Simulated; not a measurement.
## Run report: CH$_{3}$AlCl$_{2}$, geometry relaxation

CH$_{3}$AlCl$_{2}$, computed with RKS PBE0-D4/def2-TZVP.

Figures and captions count atoms from 1; the log counts them from 0 in places.

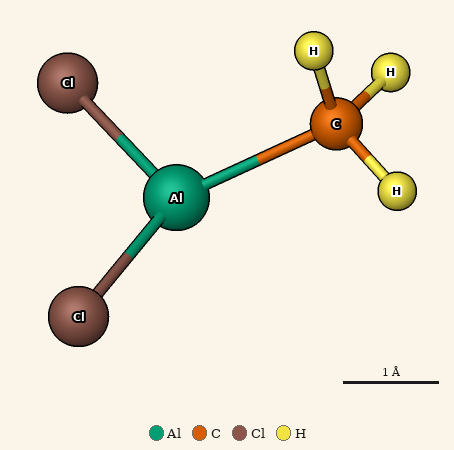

Fig. 1: The starting structure (ball-and-stick view, seen at a tilt). Sticks mark near contacts.

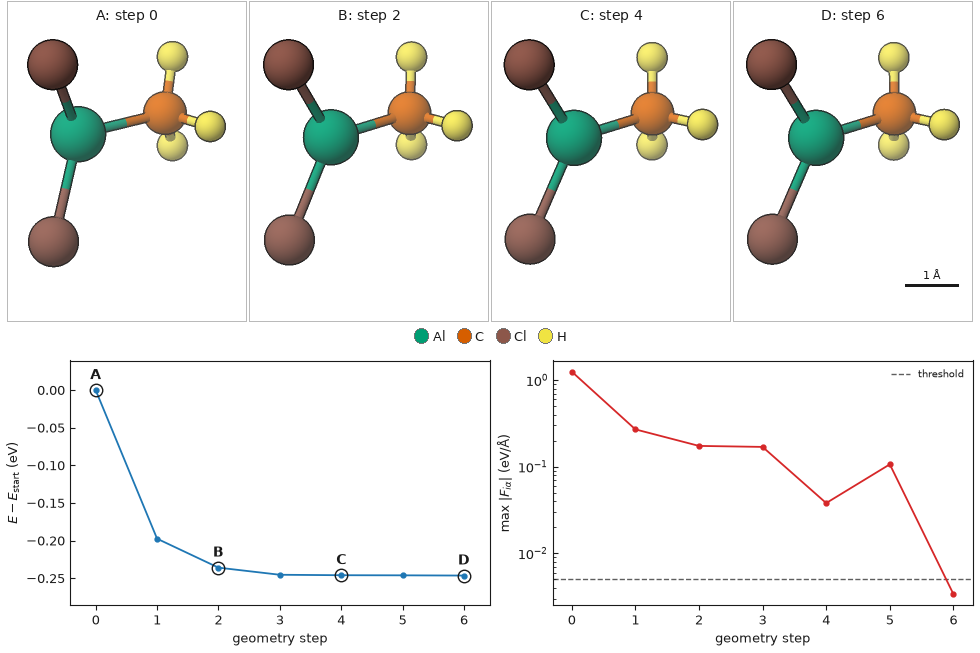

Fig. 2: Frames of the relaxation (ball-and-stick view, seen at a tilt) above the curves, on which the letters mark them (the first geometry is step 0 here and step 1 in the log).

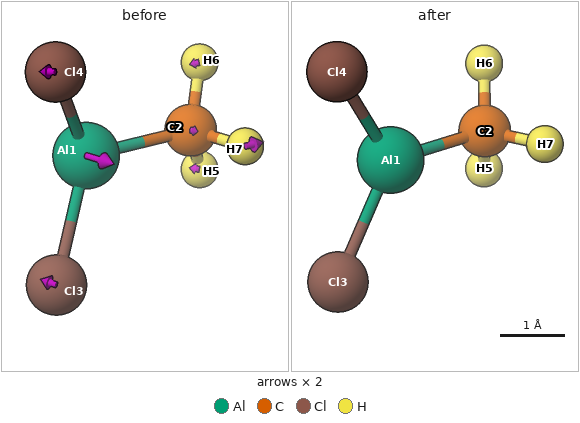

Fig. 3: Before (left) and after (right) the relaxation, at one scale (ball-and-stick view, seen at a tilt). The pink arrows give the displacements, magnified 2 times. The energy falls by 0.246 eV in 6 geometry steps. Largest force component: 1.3 eV/Å at the start, 0.0034 eV/Å at the end. The largest move after the best rigid fit is that of Al1, 0.30 Å. By element the largest moves are Al 0.30 Å, H 0.18 Å, Cl 0.15 Å, C 0.07 Å. Among the contacts that change: Al1–C2 1.965 → 1.928 Å, Al1–Cl3 2.104 → 2.090 Å, C2–H5 1.099 → 1.092 Å. Among the angles that change: C2–Al1–Cl3 116.4° → 121.8°, H5–C2–H7 104.1° → 107.5°, Al1–C2–H5 114.1° → 111.3°. (Atoms are counted from 1 in the order of the input.)

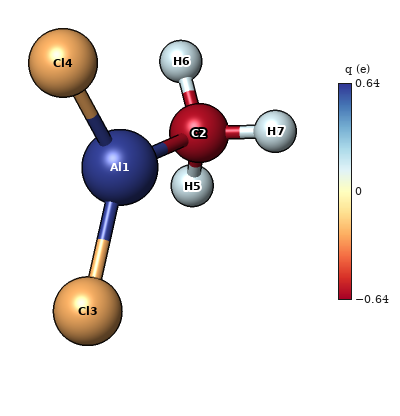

Fig. 4: Mulliken charges, as the colour of each atom (ball-and-stick view, seen at a tilt; atoms are numbered from 1 in the order of the input). By element: Al +0.61, C −0.59, Cl −0.24 and H +0.15 to +0.16 e.

The input and output of the run follow.

Input file:
```yaml
crystal:
  periodic: [false, false, false]
  atoms:
    - {symbol: Al, position_ang: [-0.116795, -1.266186, 0.175782]}
    - {symbol: C, position_ang: [0.968955, 0.173581, -0.605878]}
    - {symbol: Cl, position_ang: [-1.186969, -2.469283, -1.177984]}
    - {symbol: Cl, position_ang: [0.660521, -2.189056, 1.899293]}
    - {symbol: H, position_ang: [0.465682, 0.728914, -1.410120]}
    - {symbol: H, position_ang: [1.408130, 0.856845, 0.135313]}
    - {symbol: H, position_ang: [1.837058, -0.277159, -1.096978]}
basis:
  gaussian: {orbitals: def2-TZVP}
hamiltonian: {xc: pbe0, dispersion: d4}
relax: {f_tol: 0.005, max_steps: 200}
```

Launch command:
```bash
dft run in.yaml --threads 8 --pin off --events-out ev --progress --plain --max-ram 19148MiB
```

What the program printed:
```
Functional definition: PBE0
  name "PBE0"
  cite "Adamo & Barone, J. Chem. Phys. 110, 6158 (1999) doi:10.1063/1.478522"
  cite "Perdew, Burke & Ernzerhof, Phys. Rev. Lett. 77, 3865 (1996) doi:10.1103/PhysRevLett.77.3865"
  parent pbe
  parameter a = 0.25
  parameter kappa = 0.804
  parameter beta = 0.06672455060314922
  exchange = (1 - a)*pbe_x(kappa = kappa, mu = beta*pi^2/3) + a*exact_x
  correlation = pbe_c(beta = beta)
1127 factors; their error is unknown
mean field evaluation 1: about -32714.5632 eV, gradient 5.2e1 eV
mean field evaluation 2: about -32710.8169 eV, gradient 5.9e1 eV
mean field evaluation 4: about -32720.8231 eV, gradient 2.8e0 eV
mean field evaluation 8: about -32720.8366 eV, gradient 2.0e-2 eV
mean field evaluation 16: about -32720.9193 eV, gradient 2.6e-5 eV
mean field -32720.91931231 eV, -1202.4716056918 hartree, gradient 2.6e-5 eV, S^2 0.000000; 0 other end points of the search recorded, 0 dependent functions left out
the calculation of the forces begins
reference -32720.91934218 eV, -1202.4716067895 hartree; 28, 28 occupied and 132, 132 virtual orbitals, 1127 factors
relax step   1: F+E_penalty+E_count = -32721.05584447 eV  Δ(F+E_penalty+E_count) = +0.000e0 eV  max|allowed force component| = 1.257e0 eV/Å  Δτ_max = 0.0000 Å  (26 SCF iters, accepted)
these checks for a lower state are left out or cut short: starts, cluster_reference, orbital_swaps, neighbouring_geometries, increment
1127 factors; their error is unknown
mean field -32721.11843939 eV, -1202.4789234768 hartree, gradient 6.8e-6 eV, S^2 0.000000; 0 other end points of the search recorded, 0 dependent functions left out
the calculation of the forces begins
reference -32721.11846937 eV, -1202.4789245785 hartree; 28, 28 occupied and 132, 132 virtual orbitals, 1127 factors
relax step   2: F+E_penalty+E_count = -32721.25319885 eV  Δ(F+E_penalty+E_count) = -1.974e-1 eV  max|allowed force component| = 2.706e-1 eV/Å  Δτ_max = 0.1948 Å  (28 SCF iters, accepted)
these checks for a lower state are left out or cut short: starts, cluster_reference, orbital_swaps, neighbouring_geometries, increment
1127 factors; their error is unknown
mean field -32721.15639897 eV, -1202.4803184658 hartree, gradient 7.5e-6 eV, S^2 0.000000; 0 other end points of the search recorded, 0 dependent functions left out
the calculation of the forces begins
reference -32721.15642889 eV, -1202.4803195655 hartree; 28, 28 occupied and 132, 132 virtual orbitals, 1127 factors
relax step   3: F+E_penalty+E_count = -32721.29167079 eV  Δ(F+E_penalty+E_count) = -3.847e-2 eV  max|allowed force component| = 1.743e-1 eV/Å  Δτ_max = 0.0794 Å  (30 SCF iters, accepted)
these checks for a lower state are left out or cut short: starts, cluster_reference, orbital_swaps, neighbouring_geometries, increment
1127 factors; their error is unknown
mean field evaluation 32: about -32721.0603 eV, gradient 2.7e0 eV
mean field -32721.16550643 eV, -1202.4806531589 hartree, gradient 2.5e-5 eV, S^2 0.000000; 0 other end points of the search recorded, 0 dependent functions left out
the calculation of the forces begins
reference -32721.16553628 eV, -1202.4806542557 hartree; 28, 28 occupied and 132, 132 virtual orbitals, 1127 factors
relax step   4: F+E_penalty+E_count = -32721.30113469 eV  Δ(F+E_penalty+E_count) = -9.464e-3 eV  max|allowed force component| = 1.697e-1 eV/Å  Δτ_max = 0.0625 Å  (28 SCF iters, accepted)
these checks for a lower state are left out or cut short: starts, cluster_reference, orbital_swaps, neighbouring_geometries, increment
1127 factors; their error is unknown
mean field -32721.16629781 eV, -1202.4806822414 hartree, gradient 2.4e-5 eV, S^2 0.000000; 0 other end points of the search recorded, 0 dependent functions left out
the calculation of the forces begins
reference -32721.16632766 eV, -1202.4806833383 hartree; 28, 28 occupied and 132, 132 virtual orbitals, 1127 factors
relax step   5: F+E_penalty+E_count = -32721.30172625 eV  Δ(F+E_penalty+E_count) = -5.916e-4 eV  max|allowed force component| = 3.812e-2 eV/Å  Δτ_max = 0.0254 Å  (28 SCF iters, accepted)
these checks for a lower state are left out or cut short: starts, cluster_reference, orbital_swaps, neighbouring_geometries, increment
1127 factors; their error is unknown
mean field -32721.16629151 eV, -1202.4806820098 hartree, gradient 2.4e-5 eV, S^2 0.000000; 0 other end points of the search recorded, 0 dependent functions left out
the calculation of the forces begins
reference -32721.16632134 eV, -1202.4806831063 hartree; 28, 28 occupied and 132, 132 virtual orbitals, 1127 factors
relax step   6: F+E_penalty+E_count = -32721.30188214 eV  Δ(F+E_penalty+E_count) = -1.559e-4 eV  max|allowed force component| = 1.068e-1 eV/Å  Δτ_max = 0.0094 Å  (29 SCF iters, accepted)
these checks for a lower state are left out or cut short: starts, cluster_reference, orbital_swaps, neighbouring_geometries, increment
1127 factors; their error is unknown
mean field -32721.16658575 eV, -1202.4806928231 hartree, gradient 2.4e-5 eV, S^2 0.000000; 0 other end points of the search recorded, 0 dependent functions left out
the calculation of the forces begins
reference -32721.16661558 eV, -1202.4806939194 hartree; 28, 28 occupied and 132, 132 virtual orbitals, 1127 factors
relax step   7: F+E_penalty+E_count = -32721.30218218 eV  Δ(F+E_penalty+E_count) = -3.000e-4 eV  max|allowed force component| = 3.386e-3 eV/Å  Δτ_max = 0.0042 Å  (29 SCF iters, accepted)
1127 factors; their error is unknown
mean field evaluation 64: about -32721.0010 eV, gradient 5.6e0 eV
mean field -32721.16658575 eV, -1202.4806928231 hartree, gradient 2.6e-5 eV, S^2 0.000000; 1 other end points of the search recorded, 0 dependent functions left out
the calculation of the forces begins
reference -32721.16661558 eV, -1202.4806939194 hartree; 28, 28 occupied and 132, 132 virtual orbitals, 1127 factors
Total energy: -32721.30221201 eV, -1202.4856769963 hartree
Atom 0 at     0.119469    -1.398265     0.046860 Å, force    -0.001824    -0.003386     0.001387 eV/Å
Atom 1 at     1.028997     0.156906    -0.640336 Å, force     0.001157    -0.002307    -0.000486 eV/Å
Atom 2 at    -1.302244    -2.431077    -1.085098 Å, force     0.000845     0.001134     0.000165 eV/Å
Atom 3 at     0.521712    -2.156734     1.952690 Å, force     0.000170     0.001068    -0.000991 eV/Å
Atom 4 at     0.403185     0.701961    -1.350033 Å, force    -0.001968     0.001889    -0.001337 eV/Å
Atom 5 at     1.327586     0.831354     0.164809 Å, force     0.000152     0.002179     0.002108 eV/Å
Atom 6 at     1.937877    -0.146488    -1.169464 Å, force     0.001467    -0.000577    -0.000845 eV/Å
Dipole moment:     0.196646     0.342934    -0.149053 e Å
```

Trajectory as extended XYZ (Å, eV, eV/Å), 7 frames, from step=1 to step=7:
```
7
Properties=species:S:1:pos:R:3:forces:R:3 step=1 energy=-32721.05584
Al   -0.1168   -1.2662    0.1758    1.2570  -0.2836  -0.7223
C     0.9690    0.1736   -0.6059   -0.2208   0.3205   0.1138
Cl   -1.1870   -2.4693   -1.1780   -0.2150   0.1905   0.3137
Cl    0.6605   -2.1891    1.8993   -0.3937   0.1630   0.0163
H     0.4657    0.7289   -1.4101   -0.0218   0.0397   0.3737
H     1.4081    0.8568    0.1353   -0.3547  -0.0087  -0.1555
H     1.8371   -0.2772   -1.0970   -0.0510  -0.4214   0.0603
7
Properties=species:S:1:pos:R:3:forces:R:3 step=2 energy=-32721.25320
Al    0.0375   -1.3501    0.0914    0.2059  -0.0537  -0.1182
C     0.9878    0.1972   -0.6194   -0.1091  -0.1685   0.0879
Cl   -1.2604   -2.4721   -1.1376    0.1393   0.2081   0.2608
Cl    0.5909   -2.1925    1.9455   -0.1796   0.1597  -0.2706
H     0.4485    0.7577   -1.3900   -0.0086  -0.1095   0.1490
H     1.3788    0.8850    0.1375   -0.1290  -0.1262  -0.0512
H     1.8535   -0.2675   -1.1080    0.0811   0.0900  -0.0578
7
Properties=species:S:1:pos:R:3:forces:R:3 step=3 energy=-32721.29167
Al    0.0935   -1.3764    0.0602   -0.0318  -0.0511   0.0228
C     1.0082    0.1804   -0.6301    0.1100  -0.1684  -0.0492
Cl   -1.2837   -2.4527   -1.1013    0.0777   0.0897   0.0865
Cl    0.5467   -2.1768    1.9465   -0.0461   0.0707  -0.1196
H     0.4223    0.7343   -1.3672    0.0046  -0.0564   0.0325
H     1.3484    0.8623    0.1525   -0.0223  -0.0589  -0.0139
H     1.9012   -0.2134   -1.1413   -0.0921   0.1743   0.0409
7
Properties=species:S:1:pos:R:3:forces:R:3 step=4 energy=-32721.30114
Al    0.1163   -1.3946    0.0483   -0.0334  -0.0143   0.0209
C     1.0220    0.1615   -0.6366    0.1697  -0.0547  -0.0981
Cl   -1.2977   -2.4337   -1.0883    0.0053   0.0040   0.0042
Cl    0.5273   -2.1591    1.9503   -0.0015   0.0027  -0.0067
H     0.4064    0.7092   -1.3530   -0.0029  -0.0119   0.0007
H     1.3307    0.8382    0.1627   -0.0012  -0.0107   0.0037
H     1.9317   -0.1638   -1.1639   -0.1362   0.0848   0.0753
7
Properties=species:S:1:pos:R:3:forces:R:3 step=5 energy=-32721.30173
Al    0.1175   -1.3999    0.0482    0.0296   0.0381  -0.0212
C     1.0302    0.1581   -0.6412   -0.0039  -0.0038   0.0025
Cl   -1.3046   -2.4379   -1.0793    0.0069   0.0142  -0.0038
Cl    0.5163   -2.1642    1.9529    0.0054   0.0140  -0.0062
H     0.4070    0.7067   -1.3512   -0.0113  -0.0224   0.0067
H     1.3298    0.8360    0.1614   -0.0095  -0.0220   0.0100
H     1.9405   -0.1412   -1.1713   -0.0172  -0.0181   0.0119
7
Properties=species:S:1:pos:R:3:forces:R:3 step=6 energy=-32721.30188
Al    0.1201   -1.3982    0.0465    0.0163   0.0455  -0.0141
C     1.0301    0.1608   -0.6414   -0.0503  -0.1068   0.0398
Cl   -1.3015   -2.4317   -1.0836   -0.0071  -0.0043  -0.0108
Cl    0.5208   -2.1576    1.9515    0.0065  -0.0023   0.0118
H     0.4022    0.7021   -1.3509    0.0007   0.0247  -0.0128
H     1.3279    0.8317    0.1661    0.0100   0.0260   0.0019
H     1.9369   -0.1494   -1.1687    0.0239   0.0171  -0.0159
7
Properties=species:S:1:pos:R:3:forces:R:3 step=7 energy=-32721.30218
Al    0.1195   -1.3983    0.0469   -0.0018  -0.0034   0.0014
C     1.0290    0.1569   -0.6403    0.0012  -0.0023  -0.0005
Cl   -1.3022   -2.4311   -1.0851    0.0008   0.0011   0.0002
Cl    0.5217   -2.1567    1.9527    0.0002   0.0011  -0.0010
H     0.4032    0.7020   -1.3500   -0.0020   0.0019  -0.0013
H     1.3276    0.8314    0.1648    0.0002   0.0022   0.0021
H     1.9379   -0.1465   -1.1695    0.0015  -0.0006  -0.0008
```

Results in brief:

```json
{"quantity": "outcome", "value": "converged"}
{"quantity": "total energy", "value": "−32721.3022 eV"}
{"quantity": "mean-field energy", "value": "−32721.1666 eV"}
{"quantity": "dispersion energy", "value": "−0.1356 eV"}
{"quantity": "SCF solution under orbital rotations", "value": "stable"}
{"quantity": "largest force (length of the vector) at the end", "value": "0.004 eV/Å"}
{"quantity": "dipole moment", "value": "2.03 D"}
{"quantity": "hardware", "value": "8 threads of Intel Xeon @ 2.50GHz, 180 GiB of memory available, shared host"}
{"quantity": "wall time", "value": "25 s (CPU time 1.9 min)"}
{"quantity": "peak memory", "value": "0.6 GiB"}
```
